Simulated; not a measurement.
ZrAu. A set of calculations on one system.

Space group P4/mmm; the calculation finds a residual pressure of about −4 GPa at this fixed cell. The cell comes from a database of computed structures, not from a measurement.

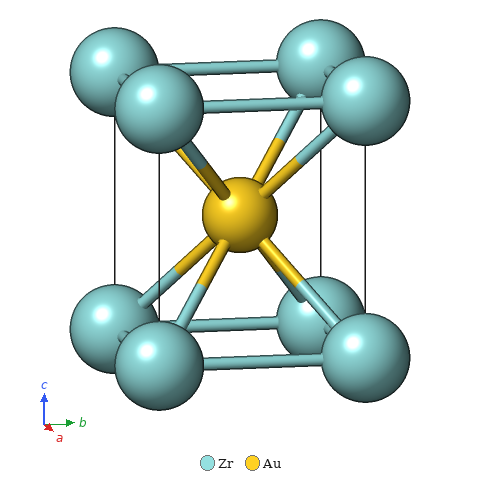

The conventional cell.

Input file:

```
crystal:
  lattice:
    - [3.16565572, 0.0, 0.0]
    - [0.0, 3.16565572, 0.0]
    - [0.0, 0.0, 3.91754428]
  atoms:
    - { symbol: Zr, position: [0.0, 0.0, 0.0] }
    - { symbol: Au, position: [0.5, 0.5, 0.5] }
basis:
  ecutwfc: 420
  fft_grid_basis: typed
kpoints:
  mp_grid: { grid: [10, 10, 10] }
hamiltonian:
  xc: pbesol
  pseudopotentials: { kind: paw }
scf:
  occupations: { method: gaussian, width: 0.05 }
output:
  forces: true
  stress: true
  eigenvalues: true
  bader: true
  write_density: true
  volumetric_format: npy
  elf: true
```

Command:

```sh
dft run input.yaml --threads 1 --pin off --max-ram 2560MiB --backend cpu --events-out ev --progress --plain --runs-dir out
```

The picture shows the conventional cell (a = 3.17 Å, b = 3.17 Å, c = 3.92 Å, α = 90.00°, β = 90.00°, γ = 90.00°).

All numbers below come from DFT PBEsol, scalar-relativistic, plane waves, PAW.

Core electrons are frozen (PAW), so the maps are meaningful between the atoms, not at the nuclei.

Part 1: Bonding charge

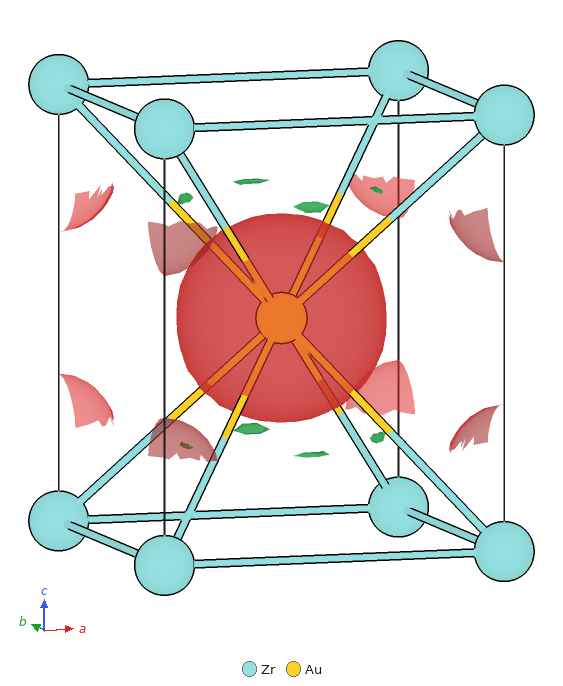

*Bonding charge density, ρ(crystal) − Σ ρ(neutral atoms): green surfaces at +0.04 and red ones at −0.04 e/Å³, in the conventional cell seen slightly off an axis (the regions close to the nuclei are left out). Cores are masked to 1.0 Å (Zr) and 0.9 Å (Au).*

Read the map: where is density gained and where lost?

Answer. Au–Zr (2.97 Å): Δρ is +0.03 e/Å³ at the midpoint.
- Zr–Zr (3.17 Å): Δρ is +0.015 e/Å³ at the midpoint.
- Au–Au (3.17 Å): Δρ is +0.03 e/Å³ at the midpoint.
- Over the whole cell, outside the masked cores, the largest gain, 0.04 e/Å³, lies 1.4 Å from a gold nucleus and 1.9 Å from a zirconium one, and the largest loss lies at the edge of the masked cores of Zr and Au.
- In all about 0.28 e an atom is rearranged against the free atoms.
- Bader charges: Zr +1.33 and Au −1.33 e. Among metals such charges hang on how the charge between the atoms is shared out.

Part 2: States by energy

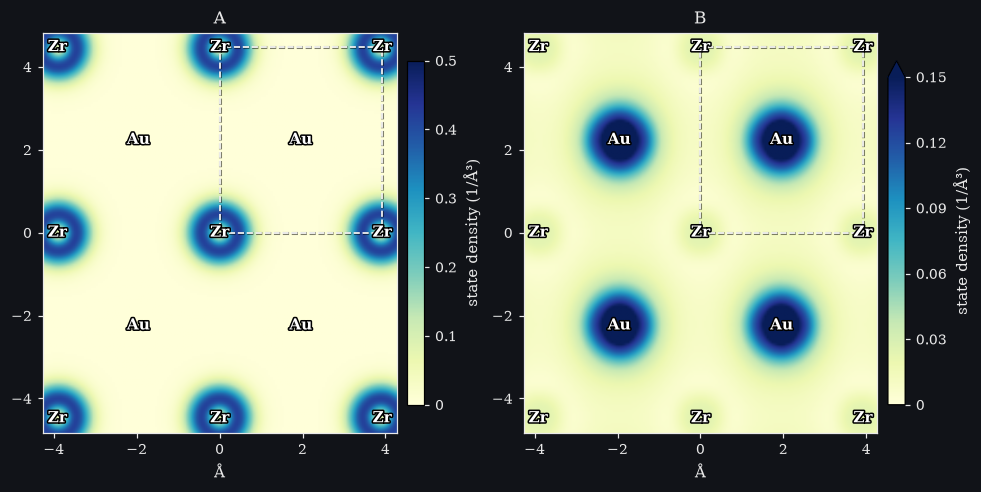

ZrAu: densities of the states in two energy windows, on the (11̄0) plane of the conventional cell.

The windows, about the Fermi level, are −27.4 to −26.6 eV and −8.2 to −5.5 eV. Which panel shows which?

Answer. Panel A: −27.4 to −26.6 eV, a separate group of bands (semicore or deep states), mainly Zr 4p (over 95 %).
Panel B: −8.2 to −5.5 eV, the lower third of the occupied valence band, mainly Au 5d (65 %), Au 6s (15 %) and Zr 4d (10 %).
The characters are Löwdin shares on a minimal set of atomic orbitals.

Part 3: Moving an atom

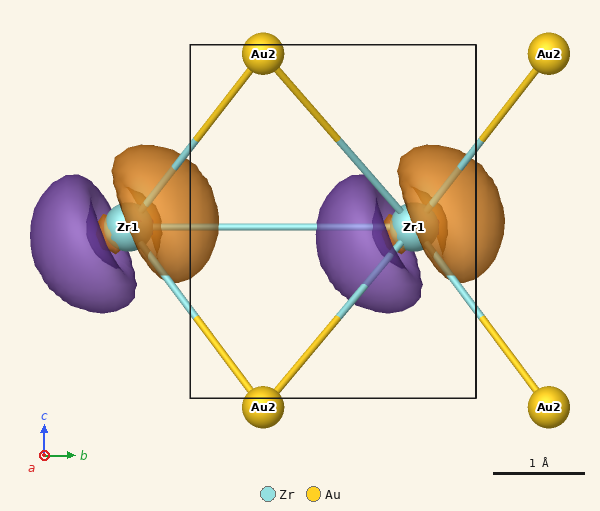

ZrAu: one atom of the 2-atom cell (and its periodic copies) was moved a little. Density after less density before, orange at +0.2 and purple at −0.2 e/Å³, seen along the a axis; cell a = 3.17 Å, b = 3.17 Å, c = 3.92 Å, α = 90.00°, β = 90.00°, γ = 90.00°. The lobes lie largely inside the PAW sphere, where the density is a smoothed one.

Find the displaced atom and its direction.

Answer. Zr1 moved towards the orange lobe, up and to the right in the picture. In the run the shift was 0.10 Å roughly along [0 2 1] in the axes of the cell drawn.

How much does the computed force on the atom change?

Answer. The force on it changes by 0.33 eV/Å along the move, against it: a stiffness of about 3.3 eV/Å² for this sublattice shift.

Timing: 3 timed runs behind this (inputs of 2 atoms) took 9.5 to 67 s of wall time each, on one thread of Arm Neoverse N1. The hosts were shared with other jobs. The program was a development build.
